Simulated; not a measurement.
## Run report: CO, geometry relaxation

System: CO.
Method: RKS PBE0-D4/def2-TZVP.

Figures and captions count atoms from 1; the log counts them from 0 in places.

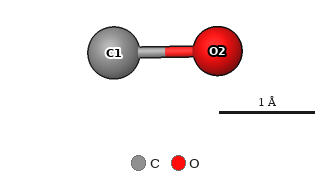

*The starting structure (ball-and-stick view, seen at an oblique angle; atoms are numbered from 1 in the order of the input).*

Summary:

- outcome: converged
- total energy: −3081.1805 eV
- mean-field energy: −3081.1719 eV
- dispersion energy: −0.0086 eV
- SCF solution under orbital rotations: stable
- largest force (length of the vector) at the end: 0.001 eV/Å
- dipole moment: 0.13 D
- hardware: 4 threads of Arm Neoverse V1, 23 GiB of memory available, shared host
- wall time: 0.6 s (CPU time 1.6 s)
- peak memory: 0.45 GiB

Input file:
```yaml
crystal:
  periodic: [false, false, false]
  atoms:
    - {symbol: C, position_ang: [0.099579, -0.313869, -2.392534]}
    - {symbol: O, position_ang: [0.626265, 0.045627, -3.316920]}
basis:
  gaussian: {orbitals: def2-TZVP}
hamiltonian: {xc: pbe0, dispersion: d4}
relax: {f_tol: 0.005, max_steps: 200}
```

Launch command:
```bash
dft run in.yaml --threads 4 --pin off --events-out ev --progress --plain --max-ram 9574MiB
```

Log:
```
Functional definition: PBE0
  name "PBE0"
  cite "Adamo & Barone, J. Chem. Phys. 110, 6158 (1999) doi:10.1063/1.478522"
  cite "Perdew, Burke & Ernzerhof, Phys. Rev. Lett. 77, 3865 (1996) doi:10.1103/PhysRevLett.77.3865"
  parent pbe
  parameter a = 0.25
  parameter kappa = 0.804
  parameter beta = 0.06672455060314922
  exchange = (1 - a)*pbe_x(kappa = kappa, mu = beta*pi^2/3) + a*exact_x
  correlation = pbe_c(beta = beta)
331 factors; their error is unknown
mean field evaluation 1: about -3079.5648 eV, gradient 3.3e1 eV
mean field evaluation 2: about -3075.8320 eV, gradient 5.7e1 eV
mean field evaluation 4: about -3081.1592 eV, gradient 6.3e-1 eV
mean field evaluation 8: about -3081.1718 eV, gradient 1.5e-1 eV
mean field -3081.17183510 eV, -113.2309764466 hartree, gradient 2.2e-5 eV, S^2 0.000000; 0 other end points of the search recorded, 0 dependent functions left out
the calculation of the forces begins
reference -3081.17185104 eV, -113.2309770326 hartree; 7, 7 occupied and 55, 55 virtual orbitals, 331 factors
relax step   1: F+E_penalty+E_count = -3081.18043473 eV  Δ(F+E_penalty+E_count) = +0.000e0 eV  max|allowed force component| = 4.047e-2 eV/Å  Δτ_max = 0.0000 Å  (23 SCF iters, accepted)
these checks for a lower state are left out or cut short: starts, cluster_reference, orbital_swaps, neighbouring_geometries, increment
331 factors; their error is unknown
mean field evaluation 16: about -3081.1600 eV, gradient 1.7e-1 eV
mean field -3081.17184466 eV, -113.2309767980 hartree, gradient 1.9e-5 eV, S^2 0.000000; 0 other end points of the search recorded, 0 dependent functions left out
the calculation of the forces begins
reference -3081.17186061 eV, -113.2309773841 hartree; 7, 7 occupied and 55, 55 virtual orbitals, 331 factors
relax step   2: F+E_penalty+E_count = -3081.18044427 eV  Δ(F+E_penalty+E_count) = -9.533e-6 eV  max|allowed force component| = 7.397e-4 eV/Å  Δτ_max = 0.0002 Å  (28 SCF iters, accepted)
331 factors; their error is unknown
mean field evaluation 32: about -3075.8169 eV, gradient 5.7e1 eV
mean field -3081.17184466 eV, -113.2309767980 hartree, gradient 1.9e-5 eV, S^2 0.000000; 1 other end points of the search recorded, 0 dependent functions left out
the calculation of the forces begins
reference -3081.17186061 eV, -113.2309773841 hartree; 7, 7 occupied and 55, 55 virtual orbitals, 331 factors
Total energy: -3081.18046021 eV, -113.2312934137 hartree
Atom 0 at     0.099486    -0.313932    -2.392371 Å, force     0.000421     0.000288    -0.000740 eV/Å
Atom 1 at     0.626358     0.045690    -3.317083 Å, force    -0.000421    -0.000288     0.000740 eV/Å
Dipole moment:     0.012471     0.008512    -0.021888 e Å
```

Trajectory as extended XYZ (Å, eV, eV/Å), 2 frames, from step=1 to step=2:
```
2
Properties=species:S:1:pos:R:3:forces:R:3 step=1 energy=-3081.18044
C     0.0996   -0.3139   -2.3925   -0.0231  -0.0157   0.0405
O     0.6263    0.0456   -3.3169    0.0231   0.0157  -0.0405
2
Properties=species:S:1:pos:R:3:forces:R:3 step=2 energy=-3081.18044
C     0.0995   -0.3139   -2.3924    0.0004   0.0003  -0.0007
O     0.6264    0.0457   -3.3171   -0.0004  -0.0003   0.0007
```
